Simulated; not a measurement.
# Formation energy and levels of the interstitial Na_i (void) in BP (F-43m)

Charge states of Na_i (void) in BP (F-43m), set against the band edges. Model: a cell of 54 host atoms with 1 Na put in.

Method: place-levels on r2SCAN runs: charge-transition levels and formation energies with image-charge correction and potential alignment at the atomic sites; PAW set soft_1.

### Step 1. The starting structure

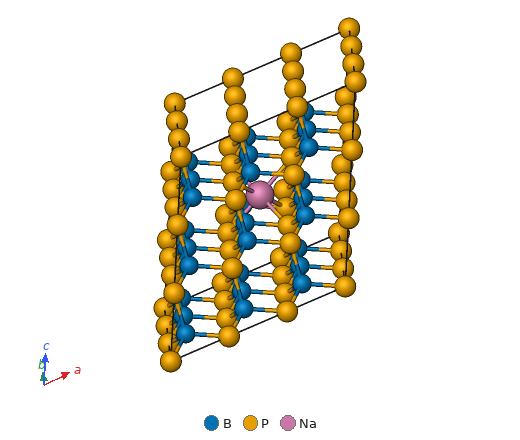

The cell as given, slightly off an axis (boron blue, phosphorus orange, sodium pink). Bonds to atoms that aren't drawn are left out. Some periodic images of atoms are drawn too.

The cell holds 55 atoms: 27 B, 27 P and 1 Na. Cell: a = 9.623 Å, b = 9.623 Å, c = 9.623 Å, α = 60.0°, β = 60.0°, γ = 60.0°. It derives from BP (space group F-43m). Nearest the centre at fractional (0.750, 0.083, 0.750): Na55 at 0.00 Å, B41 at 1.96 Å, B5 at 1.96 Å, B37 at 1.96 Å, B47 at 1.96 Å, P52 at 2.27 Å, P36 at 2.27 Å, P54 at 2.27 Å.

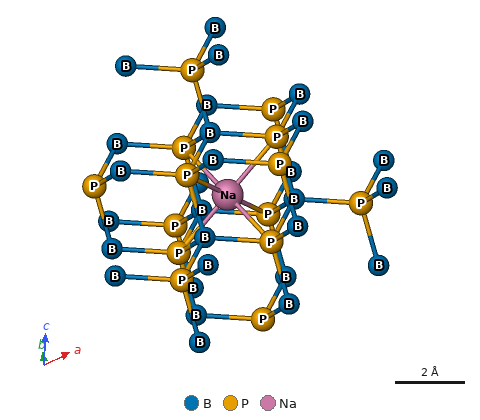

The atoms within 5 Å of the centre.

Known beforehand: the electronic dielectric constant, 9.31, and the static one, 9.42, computed on the host (DFPT, PBEsol, on the r2SCAN cell), and a cell off the functional's own equilibrium shifts the ionic part.

The cell's shortest repeat is 9.6 Å.

### Step 2. Charge states

A transition level is the Fermi level at which two charge states cost the same, so each charge needs its own total energy, at its own relaxed structure.

Each atom starts 0.05 Å or so off its site in a random direction: a symmetric start keeps its symmetry, and would miss off-centre moves and Jahn–Teller distortions. Forces are taken on a 2×2×2 shifted mesh. The cell holds 1 electron fewer than the neutral one, with a uniform background that keeps it neutral on the whole.

The sampling was tested on the host first: at the k-points planned (1x1x1 shifted 0.25 0.25 0.25) its energy lies 0.152 eV an atom from the dense-mesh value, so the final energies take a denser sampling.

One of the inputs; charge, spin and start change from state to state.

qp1.relax/input.yaml

```yaml
crystal:
  lattice:
    - [0.0, 6.80455623, 6.80455623]
    - [6.80455623, 0.0, 6.80455623]
    - [6.80455623, 6.80455623, 0.0]
  atoms:
    - { symbol: B, position: [0.0, 0.0, 0.0] }
    - { symbol: P, position: [0.25, 0.25, 0.25] }
    - { symbol: B, position: [0.0, 0.0, 0.33333333] }
[... 1 atom line left out ...]
    - { symbol: B, position: [0.0, 0.0, 0.66666667] }
[... 3 atom lines left out ...]
    - { symbol: B, position: [0.0, 0.33333333, 0.33333333] }
[... 3 atom lines left out ...]
    - { symbol: B, position: [0.0, 0.66666667, 0.0] }
[... 3 atom lines left out ...]
    - { symbol: B, position: [0.0, 0.66666667, 0.66666667] }
[... 1 atom line left out ...]
    - { symbol: B, position: [0.33333333, 0.0, 0.0] }
[... 2 atom lines left out ...]
    - { symbol: P, position: [0.58333333, 0.25, 0.58333333] }
[... 1 atom line left out ...]
    - { symbol: P, position: [0.58333333, 0.25, 0.91666667] }
[... 4 atom lines left out ...]
    - { symbol: B, position: [0.33333333, 0.33333333, 0.66666667] }
[... 6 atom lines left out ...]
    - { symbol: P, position: [0.58333333, 0.91666667, 0.91666667] }
    - { symbol: B, position: [0.66666667, 0.0, 0.0] }
[... 2 atom lines left out ...]
    - { symbol: P, position: [0.91666667, 0.25, 0.58333333] }
    - { symbol: B, position: [0.66666667, 0.0, 0.66666667] }
[... 3 atom lines left out ...]
    - { symbol: B, position: [0.66666667, 0.33333333, 0.33333333] }
[... 1 atom line left out ...]
    - { symbol: B, position: [0.66666667, 0.33333333, 0.66666667] }
[... 1 atom line left out ...]
    - { symbol: B, position: [0.66666667, 0.66666667, 0.0] }
[... 2 atom lines left out ...]
    - { symbol: P, position: [0.91666667, 0.91666667, 0.58333333] }
[... 1 atom line left out ...]
    - { symbol: P, position: [0.91666667, 0.91666667, 0.91666667] }
    - { symbol: Na, position: [0.75, 0.083333, 0.75] }
  host:
    repeats: [3, 3, 3]
    atoms:
      - { symbol: B, position: [0.0, 0.0, 0.0] }
      - { symbol: P, position: [0.75, 0.75, 0.75] }
total_charge: 1
basis:
  ecutwfc: 500
  xc_grid: 2
hamiltonian:
  xc: r2scan
  pseudopotentials: { kind: paw, paw: { folder: soft_1 } }
kpoints:
  mp_grid: { grid: [2, 2, 2], shift: [0.5, 0.5, 0.5] }
scf:
  occupations: { method: fixed }
  max_iter: 60
output:
  forces: true
  charged_corrections:
    epsilon: 9.31
    static_epsilon: 9.42
    defect_position: [0.75, 0.083333, 0.75]
relax:
  f_tol: 0.02
  max_steps: 80
  random_displacement: { amplitude: 0.05, seed: 407 }
checkpoint:
  write: "../qp1.relax.run"
  compress: false
  write_wavefunctions: true
  write_every: 100000
```

On the command line:

```sh
$ dft run input.yaml --threads 4 --pin off --max-ram 7536MiB --backend cpu --events-out ev --progress --plain --runs-dir out
```

The run of this state that the levels use, under r2SCAN:

qp1.point/input.yaml

```yaml
crystal:
  checkpoint: "../qp1.relax.run"
  host: checkpoint
total_charge: 1
basis:
  ecutwfc: 500
  xc_grid: 2
hamiltonian:
  xc: r2scan
  pseudopotentials: { kind: paw, paw: { folder: soft_1 } }
kpoints:
  mp_grid: { grid: [2, 2, 2], shift: [0.5, 0.5, 0.5] }
scf:
  occupations: { method: fixed }
  max_iter: 60
output:
  forces: true
  eigenvalues: true
  charged_corrections:
    epsilon: 9.31
    static_epsilon: 9.42
    defect_position: [0.75, 0.083333, 0.75]
  eigenstates: { localisation: true }
  populations: true
  band_densities: [{ bands: [v1, v1] }, { bands: [c1, c1] }]
  write_density: true
  write_potential: true
  volumetric_format: npy
checkpoint:
  read: "../qp1.relax.run"
  write: "../qp1.point.run"
  compress: false
  write_wavefunctions: false
  write_every: 100000
```

Relaxations under r2SCAN at a 2×2×2 shifted mesh; times on 4 threads of Arm Neoverse V2, shared host:

```
charge  moment (μB)  occupations    outcome  steps  largest displacement against the far atoms (Å)     time
     0            1        fixed  converged      8                                            0.12  6.3 min
    +1            0        fixed  converged      6                                            0.12  1.9 min
```

Single points under r2SCAN at a 2×2×2 shifted mesh; times on 4 threads of Arm Neoverse V2, shared host:

```
charge  moment (μB)  occupations    outcome  time
     0            1        fixed  converged  49 s
    +1            0        fixed  converged  30 s
```

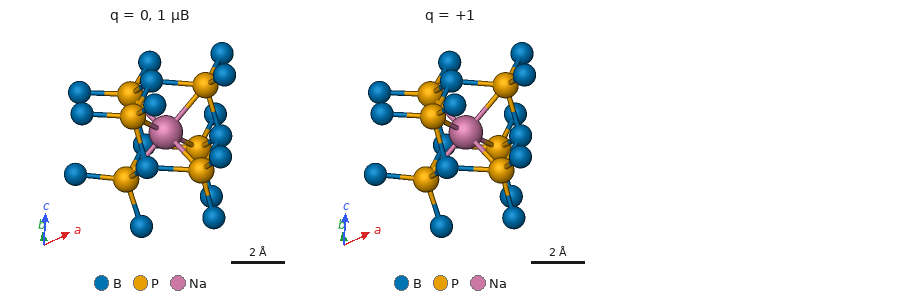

The structures near the centre after relaxation with r2SCAN, by charge.

Distances (Å) from Na55 to the nearest atoms after relaxation with r2SCAN:

```
charge  moment (μB)      1.      2.      3.      4.      5.      6.
     0            1  B 2.08  B 2.08  B 2.08  B 2.08  P 2.37  P 2.37
    +1            0  B 2.08  B 2.08  B 2.08  B 2.08  P 2.37  P 2.37
```

### Step 3. Placing the levels, r2SCAN

A charged cell interacts with its images and the background, and its potential has another zero than the host's. place-levels removes the first by a point-charge model, screened by the static dielectric constant since the ions have relaxed around the charge, and the second by comparing potentials at atoms far from the defect.

The host is a run of the defect-free crystal in the same cutoffs, grids and k-points, so that basis and sampling errors cancel in part in the differences. The host is run in a cell of 2 atoms on a matching mesh. Its band edges are searched through the zone by a band path, so the gap is smaller than, or equal to, that on the mesh. Chemical potentials are energies per atom of Na (bcc), run with the same functional and cutoff.

levels.point.yaml

```yaml
host:
  run: host.point.run
states: [q0_M1.point.run, qp1.point.run]
geometry_from:
  q0_M1.point.run: q0_M1.relax.run
  qp1.point.run: qp1.relax.run
  host.point.run: host.relax.run
chemical_potentials:
  Na:
    energy: -1488.616329
    dataset: <sha256 of the dataset>
epsilon: 9.31
static_epsilon: 9.42
vertical:
  - { from: qp1.point.run, to: qp1.point_neutral.run }
```

On the command line:

```sh
$ dft place-levels levels.point.yaml -- --threads 4 --pin off --max-ram 7536MiB
```

Numbers of over 12 decimals in the logs are rounded to 6 here.

Output:

```text
[... repeated set-up lines and file paths are left out, and long positions are rounded to six places ...]
(+1/0) 1.392 eV above the valence edge, 0.015 eV under the conduction edge
formation energy of charge +1: +4.714 eV with the Fermi level at the valence edge
formation energy of charge 0: +6.107 eV with the Fermi level at the valence edge
vertical +1 to 0: no energy, since no alignment is typed
  the change from vertical[0].from (qp1.point.run) to vertical[0].to (qp1.point_neutral.run): by its potential at epsilon 9.31 it stands at 0.739 0.072 0.724, with an rms radius of about 5.2 Å (3.0 3.0 3.1 Å across the planes of the cell's vectors); [...]
  edges by r2scan, gap 1.407 eV; the host is sampled to repeats of 19.25 Å
  the defect's cells are sampled to repeats of 19.25 Å, like sampling
  charge +1: -26243.7219 eV with its correction of +0.450 eV, at epsilon 9.42, aligned at sites: +0.1921 eV, mean over 24 atomic sites at or beyond 4.81 Å from the defect at [0.7500, 0.0833, 0.7500], with +0.000000 for the charge's moments and without [...]
  charge 0: +0.000 eV for its dipole among its images, +0.000 omitted
  of states[1] (qp1.point.run): it parts from the run at its places by a charge that spreads by about 3.1 Å along one vector (1.4 Å or more is wide), by its potential at epsilon 9.31, taken for that of held ions (one typed too small widens it), where the cell [...]
  of states[0] (q0_M1.point.run): stability_check_not_made
  of vertical[0].from (qp1.point.run): it parts from the run at its places by a charge that spreads by about 3.1 Å along one vector (1.4 Å or more is wide), by its potential at epsilon 9.31, taken for that of held ions (one typed too small widens it), where [...]
  of vertical[0].to (qp1.point_neutral.run): stability_check_not_made
```

The job ended after 0.15 s (4 threads of Arm Neoverse V2, shared host).

Levels between the charges placed, in eV above the valence top:

```
        gap (eV)  (+1/0)
r2SCAN      1.41    1.39
```

Corrections by state:

```
charge  moment (μB)  image terms and alignment (eV)  band filling (eV)  ε used  over the lowest of its charge, as the program ranks them, band filling apart (eV)
    +1          0.0                           0.450                  -    9.42                                                                              0.000
     0          1.0                           0.000                  -       -                                                                              0.000
```

The charged structures listed were also run neutral, and place-levels reads from each pair, by the potential or the spins, how wide the charge is by which they differ; that can be the carrier of either run.

```
charge  rms radius (Å)  spread where it is widest against the cell (Å)  wide from (Å)  reading
    +1             5.2                                            3.08           1.36     wide
```

The neutral runs of these pairs need not share the spin of the lowest neutral state, and very wide values only mean spread over the cell.

From the program's caveats on the states, each cut to its opening words:

- charge +1: it parts from the run at its places by a charge that spreads by about 3.1 Å along one vector (1.4 Å or more is wide), by its potential at epsilon 9.31, taken [...]
- charge 0 (1 μB): flagged: stability check not made

The host's formation energy from the elements is -0.484 eV per atom; it sets how far the chemical potentials can move.

Limit set by the element alone; other compounds of these elements are not counted. Chemical potentials from the elements' reference states: B 0.00 eV, P -0.97 eV, Na 0.00 eV. Formation energies (B-rich), with the Fermi level at the valence top and at the conduction bottom (gap 1.41 eV):

```
charge  at valence top (eV)  at conduction bottom (eV)  correction included (eV)
    +1                 4.71                       6.12                      0.45
     0                 6.11                       6.11                      0.00
```

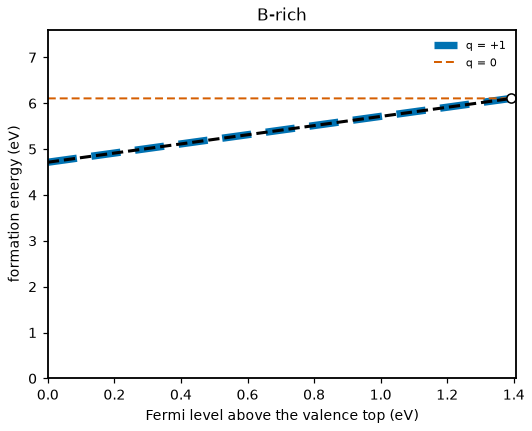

Formation energy against Fermi level; the thick line follows the lowest charge state and circles mark the transition levels.

Limit set by the element alone; other compounds of these elements are not counted. Chemical potentials from the elements' reference states: P 0.00 eV, B -0.97 eV, Na 0.00 eV. Formation energy by charge state (P-rich; gap 1.41 eV):

```
charge  at valence top (eV)  at conduction bottom (eV)  correction included (eV)
    +1                 4.71                       6.12                      0.45
     0                 6.11                       6.11                      0.00
```

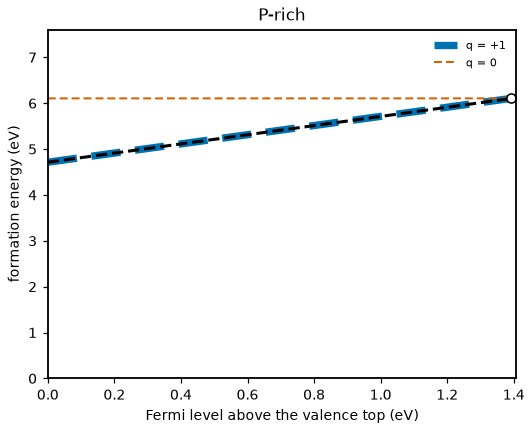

Formation energy against Fermi level; the thick line follows the lowest charge state and circles mark the transition levels.

### Step 4. What came out

* gap of the host: 1.41 eV (r2SCAN)
* level (plus 1/0): 1.39 eV above the valence top
* lowest of the charges placed, just above the valence top (0.02 eV): +1
* lowest of the charges placed, just below the conduction bottom (0.02 eV): +1
* lowest formation energy at mid-gap of the charges run, B-rich: 5.42 eV
* lowest formation energy at mid-gap of the charges run, P-rich: 5.42 eV

In words: Of the charges placed (0 and +1), +1 is the lowest from 0.02 eV above the valence top to 0.02 eV below the conduction bottom, a gap of 1.41 eV. (+1/0) lies 0.01 eV from a band edge, less than the doubt on such levels. Charges above +1 and below 0 were not placed, so these runs say nothing of levels that involve them. States placed: +1 at 0 μB; 0 at 1 μB. Other spin states or structures, where not listed, weren't placed. Na is taken at its element; compounds, which aren't counted here, bound the chemical potentials and would shift these formation energies. Keep in mind: r2SCAN makes the gap too small and tends to spread out bound carriers.

[Logs are printed without paths, hosts, clocks, repeated set-up lines and the standing remarks that a program may print on its own settings, such as how far it seeks lower states.]

[Hosts, paths, dates, database ids (printed as entryN), source tags and the programs' standing remarks are cut or masked in the printed files.]

[Where a table of states has a column of steps, it counts the stored structures, which are thinned; the runs took as many ionic steps or more.]

[A defect's name tells the site on which it was built; relaxed atoms can leave that site.]

[For some hosts the program warned that the k-mesh of the response run may be too coarse for force constants and the static dielectric constant; such warnings are not shown here.]
